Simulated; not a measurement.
# Run report: BiPd, nudged elastic band (part 1 of 4)

System: BiPd (4 atoms in the cell).
Method: DFT, PBEsol, PAW with the program's default frozen-core files, scalar-relativistic, no spin polarisation.

The structure derives from an entry of the Crystallography Open Database. It belongs to a series of runs on one base structure; here: atoms 1, 4 slide by one cell vector b. Figures and captions count atoms from 1; the log counts them from 0 in places.

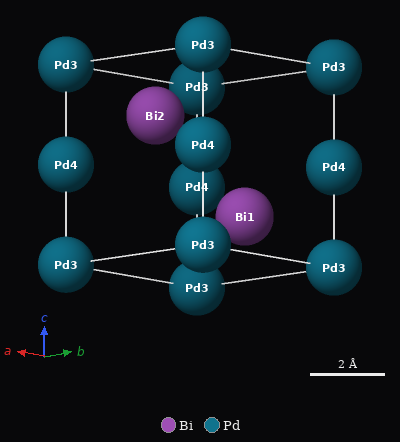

Figure 1. The starting structure (spheres-only view of the cell of the calculation, seen at an oblique angle; atoms are numbered from 1 in the order of the input).

**The input**
```yaml
crystal:
  lattice:
    - [4.23, 0.0, 0.0]
    - [-2.115, 3.663287458, 0.0]
    - [0.0, 0.0, 5.69]
  atoms:
    - { symbol: Bi, position: [0.3333333333, 0.6666666667, 0.25] }
    - { symbol: Bi, position: [0.6666666667, 0.3333333333, 0.75] }
    - { symbol: Pd, position: [0.0, 0.0, 0.0] }
    - { symbol: Pd, position: [0.0, 0.0, 0.5] }
kpoints:
  mp_grid: { grid: [6, 6, 4] }
scf:
  occupations: { method: fermi_dirac, width: 0.05 }
hamiltonian:
  xc: pbesol
  pseudopotentials: { kind: paw }
output:
  forces: true
neb:
  images: 3
  f_tol: 0.05
  max_iterations: 40
  relax_end_points: true
  final_atoms:
    - { symbol: Bi, position: [0.3333333333, 1.6666666667, 0.25] }
    - { symbol: Bi, position: [0.6666666667, 0.3333333333, 0.75] }
    - { symbol: Pd, position: [0.0, 0.0, 0.0] }
    - { symbol: Pd, position: [0.0, 1.0, 0.5] }
```

Command:
```bash
dft run input.yaml --threads 4 --pin off --max-ram 6144MiB --backend cpu --events-out ev --progress --plain --runs-dir out
```

**Log**
```
Warning: neb: disabling space-group detection — the band's intermediate images generally break the endpoint symmetry, so no spatial operation reduces the k-mesh or symmetrises the density, except that a semilocal band can use its path's symmetry ahead of convergence; time reversal is kept, so that k and −k are solved as one point where they differ and the mesh holds both, and exact exchange and, on two spinor components, a DFT+U term hold to it where the run has them: on two components no moment then forms, and a state that bears one, which a typed moment (crystal.atoms[].spin; refused beside efield: under a hybrid functional) reaches, can lie lower, under hf by electronvolts; crystal.symmetry.detect: false (a key that needs symmetry detection or time reversal refuses this as the deck is read) with time_reversal: false beside it drops time reversal too
Warning: between the path's two end points as given, atom 0 moves 4.230 Å, but a periodic copy of its final position lies 0.000 Å from its initial position (atoms with a nearer copy: 2). The path is placed between the positions as given. If the final geometry was wrapped back into the cell, it goes the long way round and its barrier is wrong: give each position of final_atoms that was wrapped, be it another atom's, in the copy that is meant, in a crystal or on a slab the one nearest to the atom's initial position, of atoms alone in their cell the one beside the others as in crystal.atoms, all in one place with crystal.atoms. If the atom really moves that far, or all atoms stand shifted by as much, ignore this warning
Engine: dft, aarch64-unknown-linux-gnu
Pseudopotentials: kind: paw
Pseudopotential: Bi, paw, valence charge 15, recommended cutoff 420 eV (normal), Bi.paw
Pseudopotential: Pd, paw, valence charge 18, recommended cutoff 420 eV (normal), Pd.paw
Functional definition: PBEsol
  exchange = pbesol_x
  correlation = pbesol_c
parallel-image band execution: 3 concurrent image workers
NEB image 0
Crystal: 4 atoms, lattice volume = 88.171 Å³
Basis set: ecut = 420 eV, 1705 PW (Γ), exchange–correlation on 60×60×80 points (8 copies of the dense FFT grid, shifted against one another)
Bands: 40, of which v1, the nominal top of the filled ones, is band 33 counted from 1 (32 counted from 0)
Symmetry: 1 space group operations
k-points: 76 of 144 (time reversal used)
Non-local potential: Bi, projectors of the file, l = 0: 2, l = 1: 2, l = 2: 2, l = 3: 2
Non-local potential: Pd, projectors of the file, l = 0: 2, l = 1: 2, l = 2: 2, l = 3: 1
PAW form: soft (Blöchl's): semilocal exchange-correlation on the pseudo side does not see the compensation charge
PAW frozen core: Bi, regenerated for the run's functional, and the local potential with it (the file was generated under x = pbe(κ = 0.804, μ = 0.2195149727645171), c = pbe(β = 0.06672455060314922))
PAW frozen core: Pd, regenerated for the run's functional, and the local potential with it (the file was generated under x = pbe(κ = 0.804, μ = 0.2195149727645171), c = pbe(β = 0.06672455060314922))
PAW one-centre angular grid: Bi, 590 points (default); XC on 64 Gauss nodes
PAW one-centre angular grid: Pd, 590 points (default); XC on 64 Gauss nodes
Initial density: superposition of atomic densities (neutral atoms: chi_scale 0, normalization atom), corrected by the library's trained network
Initial wavefunctions: pseudopotential atomic-orbital guess
Functional: x = pbesol(κ = 0.804, μ = 0.12345679012345678), c = pbesol(β = 0.046)
SCF iter   1: F=—  HF=-38298.617976 eV  |F-HF|=—  |Δ(HF+E_count)|=         —  Δρ=8.00e-3  dr2=6.73e-2  ethr=1.77e-3  ⟨swp⟩=6.6  Hψ=12229  notcnv=0  defer=8
preconditioner: auto → LDOS  [metal: Δε(μ)=0.086 eV  Ē_g=15.834 eV  σ=0.050 eV  W_gap=0.37  n_scr=22 (ndim 8)  ℏωp=28.0 eV  f_vac=0.015  D(μ)=2.22/eV (n_scr^D=20)  β→1.0]
SCF iter   2: F=—  HF=-38298.613610 eV  |F-HF|=—  |Δ(HF+E_count)|=   4.37e-3  Δρ=6.10e-3  dr2=2.72e-2  ethr=1.02e-4  ⟨swp⟩=2.1  Hψ=6411  notcnv=0  defer=123
SCF iter   3: F=—  HF=-38298.606644 eV  |F-HF|=—  |Δ(HF+E_count)|=   6.97e-3  Δρ=7.54e-4  dr2=5.68e-4  ethr=4.11e-5  ⟨swp⟩=2.0  Hψ=5657  notcnv=0  defer=123
SCF iter   4: F=—  HF=-38298.606557 eV  |F-HF|=—  |Δ(HF+E_count)|=   8.75e-5  Δρ=6.91e-5  dr2=4.34e-6  ethr=8.60e-7  ⟨swp⟩=2.0  Hψ=3713  notcnv=0  defer=123
SCF iter   5: F=—  HF=-38298.606563 eV  |F-HF|=—  |Δ(HF+E_count)|=   6.00e-6  Δρ=1.19e-5  dr2=1.35e-7  ethr=6.57e-9  ⟨swp⟩=2.0  Hψ=4131  notcnv=0  defer=123
SCF iter   6: F=-38298.606563 eV  HF=-38298.606563 eV  |F-HF|=1.12e-9  |Δ(HF+E_count)|=   2.51e-8  Δρ=3.31e-6  dr2=5.34e-9  ethr=1.52e-10  ⟨swp⟩=4.6  Hψ=10675  notcnv=0
SCF 1 converged in 6 iterations: F = -38298.606563 eV  dr2 = 5.34e-9
  greatest PAW one-centre occupation: 0.999 electrons in one spin orbital (limit 2), on the Pd atom at site 2 (counted from 0), in its partial waves of l = 0
NSCF: frozen V_eff on 76 k-points
NEB image 4
SCF iter   1: F=—  HF=-38298.617976 eV  |F-HF|=—  |Δ(HF+E_count)|=         —  Δρ=8.00e-3  dr2=6.73e-2  ethr=1.77e-3  ⟨swp⟩=6.6  Hψ=12229  notcnv=0  defer=8
SCF iter   2: F=—  HF=-38298.613613 eV  |F-HF|=—  |Δ(HF+E_count)|=   4.36e-3  Δρ=6.10e-3  dr2=2.72e-2  ethr=1.02e-4  ⟨swp⟩=2.1  Hψ=6411  notcnv=0  defer=123
SCF iter   3: F=—  HF=-38298.606647 eV  |F-HF|=—  |Δ(HF+E_count)|=   6.97e-3  Δρ=7.54e-4  dr2=5.68e-4  ethr=4.11e-5  ⟨swp⟩=2.0  Hψ=5657  notcnv=0  defer=123
SCF iter   4: F=—  HF=-38298.606555 eV  |F-HF|=—  |Δ(HF+E_count)|=   9.24e-5  Δρ=6.91e-5  dr2=4.34e-6  ethr=8.60e-7  ⟨swp⟩=2.0  Hψ=3713  notcnv=0  defer=123
SCF iter   5: F=—  HF=-38298.606563 eV  |F-HF|=—  |Δ(HF+E_count)|=   8.17e-6  Δρ=1.20e-5  dr2=1.35e-7  ethr=6.57e-9  ⟨swp⟩=2.0  Hψ=4129  notcnv=0  defer=123
SCF iter   6: F=-38298.606563 eV  HF=-38298.606563 eV  |F-HF|=1.12e-9  |Δ(HF+E_count)|=   2.50e-8  Δρ=3.31e-6  dr2=5.34e-9  ethr=1.52e-10  ⟨swp⟩=4.6  Hψ=10664  notcnv=0
SCF 2 converged in 6 iterations: F = -38298.606563 eV  dr2 = 5.34e-9
[... from here on the iterations of each SCF are left out, up to the last one ...]
NSCF: frozen V_eff on 76 k-points
NEB end point (image 0): max|allowed force component| = 7.592e-7 eV/Å (the criterion of neb.relax_end_points is 1.000e-2)
NEB end point (image 4): max|allowed force component| = 7.339e-7 eV/Å (the criterion of neb.relax_end_points is 1.000e-2)
NEB image 0, for its relaxation
Initial density: handed on by an earlier stage of this run
Initial wavefunctions: those handed on with the density
preconditioner: auto → LDOS  [metal: Δε(μ)=0.090 eV  Ē_g=15.866 eV  σ=0.050 eV  W_gap=0.42  n_scr=22 (ndim 8)  ℏωp=28.0 eV  f_vac=0.013  D(μ)=2.19/eV (n_scr^D=20)  β→1.0]
SCF 3 converged in 2 iterations: F = -38298.606563 eV  dr2 = 2.18e-9
NEB image 0, for its relaxation
SCF 4 converged in 7 iterations: F = -38298.606053 eV  dr2 = 2.51e-11
NEB image 0, for its relaxation
SCF 5 converged in 7 iterations: F = -38298.606053 eV  dr2 = 9.89e-11
NEB image 0, for its relaxation
preconditioner: auto → LDOS  [metal: Δε(μ)=0.090 eV  Ē_g=15.866 eV  σ=0.050 eV  W_gap=0.42  n_scr=22 (ndim 8)  ℏωp=28.0 eV  f_vac=0.012  D(μ)=2.19/eV (n_scr^D=20)  β→1.0]
SCF 6 converged in 8 iterations: F = -38298.606259 eV  dr2 = 6.91e-12
NEB image 0, for its relaxation
SCF 7 converged in 8 iterations: F = -38298.606259 eV  dr2 = 6.14e-12
NEB image 0, for its relaxation
preconditioner: auto → LDOS  [metal: Δε(μ)=0.090 eV  Ē_g=15.866 eV  σ=0.050 eV  W_gap=0.42  n_scr=22 (ndim 8)  ℏωp=28.0 eV  f_vac=0.012  D(μ)=2.20/eV (n_scr^D=20)  β→1.0]
SCF 8 converged in 8 iterations: F = -38298.606190 eV  dr2 = 5.80e-12
NEB image 0, for its relaxation
SCF 9 converged in 8 iterations: F = -38298.606190 eV  dr2 = 6.93e-12
NEB image 0, for its relaxation
preconditioner: auto → LDOS  [metal: Δε(μ)=0.088 eV  Ē_g=15.866 eV  σ=0.050 eV  W_gap=0.41  n_scr=22 (ndim 8)  ℏωp=28.0 eV  f_vac=0.012  D(μ)=2.19/eV (n_scr^D=20)  β→1.0]
SCF 10 converged in 7 iterations: F = -38298.606177 eV  dr2 = 5.59e-11
NEB image 0, for its relaxation
preconditioner: auto → LDOS  [metal: Δε(μ)=0.088 eV  Ē_g=15.866 eV  σ=0.050 eV  W_gap=0.41  n_scr=22 (ndim 8)  ℏωp=28.0 eV  f_vac=0.012  D(μ)=2.20/eV (n_scr^D=20)  β→1.0]
SCF 11 converged in 7 iterations: F = -38298.606170 eV  dr2 = 1.28e-11
NEB image 0, for its relaxation
SCF 12 converged in 8 iterations: F = -38298.606125 eV  dr2 = 6.41e-12
NEB image 0, for its relaxation
preconditioner: auto → LDOS  [metal: Δε(μ)=0.089 eV  Ē_g=15.866 eV  σ=0.050 eV  W_gap=0.42  n_scr=22 (ndim 8)  ℏωp=28.0 eV  f_vac=0.012  D(μ)=2.19/eV (n_scr^D=20)  β→1.0]
SCF 13 converged in 8 iterations: F = -38298.606122 eV  dr2 = 2.10e-11
NEB image 0, for its relaxation
preconditioner: auto → LDOS  [metal: Δε(μ)=0.089 eV  Ē_g=15.866 eV  σ=0.050 eV  W_gap=0.41  n_scr=22 (ndim 8)  ℏωp=28.0 eV  f_vac=0.012  D(μ)=2.19/eV (n_scr^D=20)  β→1.0]
SCF 14 converged in 8 iterations: F = -38298.606186 eV  dr2 = 1.33e-11
NEB image 0, for its relaxation
SCF 15 converged in 8 iterations: F = -38298.606191 eV  dr2 = 2.04e-11
NEB image 0, for its relaxation
SCF 16 converged in 5 iterations: F = -38298.606563 eV  dr2 = 8.97e-9
NEB image 0
SCF 17 converged in 2 iterations: F = -38298.606563 eV  dr2 = 9.15e-9
NSCF: frozen V_eff on 76 k-points
NEB end point (image 0): relaxed in 99 SCF iterations, -0.000000 eV lower, largest move of an atom 0.000 Å; tested for a saddle point, 0 escaped on the way
NEB image 4, for its relaxation
SCF 18 converged in 2 iterations: F = -38298.606563 eV  dr2 = 2.17e-9
NEB image 4, for its relaxation
SCF 19 converged in 7 iterations: F = -38298.606053 eV  dr2 = 2.51e-11
NEB image 4, for its relaxation
SCF 20 converged in 7 iterations: F = -38298.606053 eV  dr2 = 9.77e-11
NEB image 4, for its relaxation
SCF 21 converged in 8 iterations: F = -38298.606259 eV  dr2 = 6.91e-12
NEB image 4, for its relaxation
SCF 22 converged in 8 iterations: F = -38298.606259 eV  dr2 = 6.13e-12
NEB image 4, for its relaxation
SCF 23 converged in 8 iterations: F = -38298.606190 eV  dr2 = 5.80e-12
NEB image 4, for its relaxation
SCF 24 converged in 8 iterations: F = -38298.606190 eV  dr2 = 6.91e-12
NEB image 4, for its relaxation
SCF 25 converged in 7 iterations: F = -38298.606177 eV  dr2 = 5.61e-11
NEB image 4, for its relaxation
SCF 26 converged in 7 iterations: F = -38298.606170 eV  dr2 = 1.28e-11
NEB image 4, for its relaxation
SCF 27 converged in 8 iterations: F = -38298.606125 eV  dr2 = 6.43e-12
NEB image 4, for its relaxation
SCF 28 converged in 8 iterations: F = -38298.606122 eV  dr2 = 2.10e-11
NEB image 4, for its relaxation
SCF 29 converged in 8 iterations: F = -38298.606186 eV  dr2 = 1.33e-11
NEB image 4, for its relaxation
SCF 30 converged in 8 iterations: F = -38298.606191 eV  dr2 = 2.03e-11
NEB image 4, for its relaxation
SCF 31 converged in 5 iterations: F = -38298.606563 eV  dr2 = 8.98e-9
NEB image 4
SCF 32 converged in 2 iterations: F = -38298.606563 eV  dr2 = 9.16e-9
NSCF: frozen V_eff on 76 k-points
NEB end point (image 4): relaxed in 99 SCF iterations, -0.000000 eV lower, largest move of an atom 0.000 Å; tested for a saddle point, 0 escaped on the way
NEB image 1
preconditioner: auto → Kerker (q_TF=auto, 2.600 Å⁻¹)  [metal: Δε(μ)=0.023 eV  Ē_g=16.177 eV  σ=0.050 eV  W_gap=0.12  n_scr=22 (ndim 8)  ℏωp=28.0 eV  f_vac=0.006  D(μ)=2.76/eV (n_scr^D=22)]
SCF 33 converged in 7 iterations: F = -38293.908585 eV  dr2 = 1.76e-8
NEB image 2
preconditioner: auto → LDOS  [metal: Δε(μ)=0.004 eV  Ē_g=16.647 eV  σ=0.050 eV  W_gap=0.02  n_scr=22 (ndim 8)  ℏωp=28.0 eV  f_vac=0.013  D(μ)=2.44/eV (n_scr^D=22)  β→1.0]
preconditioner: auto → Kerker (q_TF=auto, 2.600 Å⁻¹)  [metal: Δε(μ)=0.057 eV  Ē_g=16.592 eV  σ=0.050 eV  W_gap=0.26  n_scr=22 (ndim 8)  ℏωp=28.0 eV  f_vac=0.010  D(μ)=2.48/eV (n_scr^D=22)  β→0.5]
SCF 34 converged in 8 iterations: F = -38281.840427 eV  dr2 = 7.70e-8
NEB image 3
SCF 35 converged in 7 iterations: F = -38293.908585 eV  dr2 = 1.76e-8
NEB iter   1: max|band force component| = 2.589e1 eV/Å  barrier→ = 16.7661 eV  barrier← = 16.7661 eV  Δτ_max = 0.1992 Å  (38 SCF iters)
NEB image 1
preconditioner: auto → Kerker (q_TF=auto, 2.600 Å⁻¹)  [metal: Δε(μ)=0.023 eV  Ē_g=16.019 eV  σ=0.050 eV  W_gap=0.11  n_scr=22 (ndim 8)  ℏωp=28.0 eV  f_vac=0.003  D(μ)=2.67/eV (n_scr^D=22)]
SCF 36 converged in 8 iterations: F = -38297.384434 eV  dr2 = 9.14e-9
NEB image 2
preconditioner: auto → Kerker (q_TF=auto, 2.600 Å⁻¹)  [metal: Δε(μ)=0.043 eV  Ē_g=16.172 eV  σ=0.050 eV  W_gap=0.21  n_scr=22 (ndim 8)  ℏωp=28.0 eV  f_vac=0.010  D(μ)=1.91/eV (n_scr^D=8)]
SCF 37 converged in 8 iterations: F = -38294.496129 eV  dr2 = 3.42e-8
NEB image 3
SCF 38 converged in 8 iterations: F = -38297.384434 eV  dr2 = 9.12e-9
NEB iter   2: max|band force component| = 3.968e0 eV/Å  barrier→ = 4.1104 eV  barrier← = 4.1104 eV  Δτ_max = 0.0656 Å  (24 SCF iters)
[... from here on the SCF iterations and repeated set-up lines of each step are left out, up to the last step ...]
NEB image 1
SCF 39 converged in 7 iterations: F = -38297.399132 eV  dr2 = 3.76e-8
NEB image 2
SCF 40 converged in 6 iterations: F = -38295.187144 eV  dr2 = 9.08e-8
NEB image 3
SCF 41 converged in 7 iterations: F = -38297.399132 eV  dr2 = 3.76e-8
NEB iter   3: max|band force component| = 2.460e0 eV/Å  barrier→ = 3.4194 eV  barrier← = 3.4194 eV  Δτ_max = 0.1899 Å  (20 SCF iters)
NEB image 1
SCF 42 converged in 7 iterations: F = -38297.484307 eV  dr2 = 2.68e-8
NEB image 2
SCF 43 converged in 7 iterations: F = -38296.175327 eV  dr2 = 3.57e-8
NEB image 3
SCF 44 converged in 7 iterations: F = -38297.484307 eV  dr2 = 2.67e-8
NEB iter   4: max|band force component| = 1.090e0 eV/Å  barrier→ = 2.4312 eV  barrier← = 2.4312 eV  Δτ_max = 0.1910 Å  (21 SCF iters)
NEB image 1
SCF 45 converged in 7 iterations: F = -38297.413372 eV  dr2 = 2.25e-8
NEB image 2
SCF 46 converged in 7 iterations: F = -38296.603619 eV  dr2 = 2.60e-8
NEB image 3
SCF 47 converged in 7 iterations: F = -38297.413372 eV  dr2 = 2.25e-8
NEB iter   5: max|band force component| = 4.367e-1 eV/Å  barrier→ = 2.0029 eV  barrier← = 2.0029 eV  CI = image 2  Δτ_max = 0.1377 Å  (21 SCF iters)
NEB image 1
SCF 48 converged in 7 iterations: F = -38297.320934 eV  dr2 = 1.82e-8
NEB image 2
SCF 49 converged in 7 iterations: F = -38296.658433 eV  dr2 = 5.29e-9
NEB image 3
SCF 50 converged in 7 iterations: F = -38297.320934 eV  dr2 = 1.82e-8
NEB iter   6: max|band force component| = 2.432e-1 eV/Å  barrier→ = 1.9481 eV  barrier← = 1.9481 eV  CI = image 2  Δτ_max = 0.0522 Å  (21 SCF iters)
NEB image 1
SCF 51 converged in 6 iterations: F = -38297.356873 eV  dr2 = 3.56e-8
NEB image 2
SCF 52 converged in 6 iterations: F = -38296.673944 eV  dr2 = 2.85e-8
NEB image 3
SCF 53 converged in 6 iterations: F = -38297.356873 eV  dr2 = 3.56e-8
NEB iter   7: max|band force component| = 1.450e-1 eV/Å  barrier→ = 1.9326 eV  barrier← = 1.9326 eV  CI = image 2  Δτ_max = 0.0103 Å  (18 SCF iters)
NEB image 1
SCF 54 converged in 6 iterations: F = -38297.353106 eV  dr2 = 2.48e-10
NEB image 2
SCF 55 converged in 5 iterations: F = -38296.677736 eV  dr2 = 5.69e-9
NEB image 3
SCF 56 converged in 6 iterations: F = -38297.353107 eV  dr2 = 2.47e-10
NEB iter   8: max|band force component| = 1.335e-1 eV/Å  barrier→ = 1.9288 eV  barrier← = 1.9288 eV  CI = image 2  Δτ_max = 0.0620 Å  (17 SCF iters)
NEB image 1
SCF 57 converged in 6 iterations: F = -38297.342589 eV  dr2 = 4.05e-9
NEB image 2
SCF 58 converged in 5 iterations: F = -38296.691780 eV  dr2 = 5.89e-8
NEB image 3
SCF 59 converged in 6 iterations: F = -38297.342599 eV  dr2 = 4.04e-9
NEB iter   9: max|band force component| = 5.747e-2 eV/Å  barrier→ = 1.9148 eV  barrier← = 1.9148 eV  CI = image 2  Δτ_max = 0.0082 Å  (17 SCF iters)
NEB image 1
SCF 60 converged in 6 iterations: F = -38297.342760 eV  dr2 = 3.43e-10
NEB image 2
SCF 61 converged in 5 iterations: F = -38296.692660 eV  dr2 = 5.29e-8
NEB image 3
SCF 62 converged in 6 iterations: F = -38297.342808 eV  dr2 = 3.45e-10
NEB iter  10: max|band force component| = 1.001e-1 eV/Å  barrier→ = 1.9139 eV  barrier← = 1.9139 eV  CI = image 2  Δτ_max = 0.0041 Å  (17 SCF iters)
NEB image 1
SCF 63 converged in 6 iterations: F = -38297.342616 eV  dr2 = 2.12e-10
NEB image 2
SCF 64 converged in 4 iterations: F = -38296.693077 eV  dr2 = 4.35e-8
NEB image 3
SCF 65 converged in 6 iterations: F = -38297.342744 eV  dr2 = 2.09e-10
NEB image 1
NEB image 3
NEB image 2
NEB image 2, as the band closes
SCF 66 converged in 4 iterations: F = -38296.693077 eV  dr2 = 9.27e-11
NEB point 1 about image 2
SCF 67 converged in 7 iterations: F = -38296.684123 eV  dr2 = 4.28e-10
NEB point 2 about image 2
SCF 68 converged in 7 iterations: F = -38296.684172 eV  dr2 = 4.29e-10
NEB point 3 about image 2
SCF 69 converged in 7 iterations: F = -38296.678400 eV  dr2 = 8.28e-10
NEB point 4 about image 2
SCF 70 converged in 7 iterations: F = -38296.685064 eV  dr2 = 8.15e-10
NEB point 5 about image 2
SCF 71 converged in 7 iterations: F = -38296.687715 eV  dr2 = 8.57e-10
NEB point 6 about image 2
SCF 72 converged in 7 iterations: F = -38296.690331 eV  dr2 = 1.41e-9
NEB point 7 about image 2
SCF 73 converged in 8 iterations: F = -38296.639558 eV  dr2 = 9.87e-11
NEB point 8 about image 2
SCF 74 converged in 8 iterations: F = -38296.678491 eV  dr2 = 1.51e-10
NEB point 9 about image 2
SCF 75 converged in 7 iterations: F = -38296.685294 eV  dr2 = 2.43e-10
NEB point 10 about image 2
SCF 76 converged in 8 iterations: F = -38296.656172 eV  dr2 = 7.97e-11
NEB point 11 about image 2
SCF 77 converged in 7 iterations: F = -38296.689717 eV  dr2 = 1.53e-9
NEB point 12 about image 2
SCF 78 converged in 7 iterations: F = -38296.689494 eV  dr2 = 1.34e-9
NEB point between images 0 and 1
SCF 79 converged in 8 iterations: F = -38298.163502 eV  dr2 = 3.63e-8
NEB point between images 1 and 2
SCF 80 converged in 8 iterations: F = -38296.664398 eV  dr2 = 1.50e-8
NEB point between images 2 and 3
SCF 81 converged in 8 iterations: F = -38296.664451 eV  dr2 = 6.47e-9
NEB point between images 3 and 4
SCF 82 converged in 8 iterations: F = -38298.163540 eV  dr2 = 3.63e-8
NEB point between images 0 and 1
SCF 83 converged in 8 iterations: F = -38298.462938 eV  dr2 = 9.94e-8
NEB point between images 0 and 1
SCF 84 converged in 8 iterations: F = -38297.783560 eV  dr2 = 1.01e-8
NEB point between images 1 and 2
SCF 85 converged in 8 iterations: F = -38296.920256 eV  dr2 = 1.65e-8
NEB point between images 1 and 2
SCF 86 converged in 8 iterations: F = -38296.638211 eV  dr2 = 6.22e-8
NEB point between images 2 and 3
SCF 87 converged in 7 iterations: F = -38296.638183 eV  dr2 = 1.31e-8
NEB point between images 2 and 3
SCF 88 converged in 7 iterations: F = -38296.920381 eV  dr2 = 7.40e-8
NEB point between images 3 and 4
SCF 89 converged in 8 iterations: F = -38297.783641 eV  dr2 = 1.01e-8
NEB point between images 3 and 4
SCF 90 converged in 8 iterations: F = -38298.462948 eV  dr2 = 1.00e-7
NEB point between images 1 and 2
```

Cost: the run behind this (4 atoms in its input) took 18 min of wall time on 4 threads of Arm Neoverse V2, with a peak memory of 1.4 GiB. The host was shared, so the time is rough. The program was a development build.
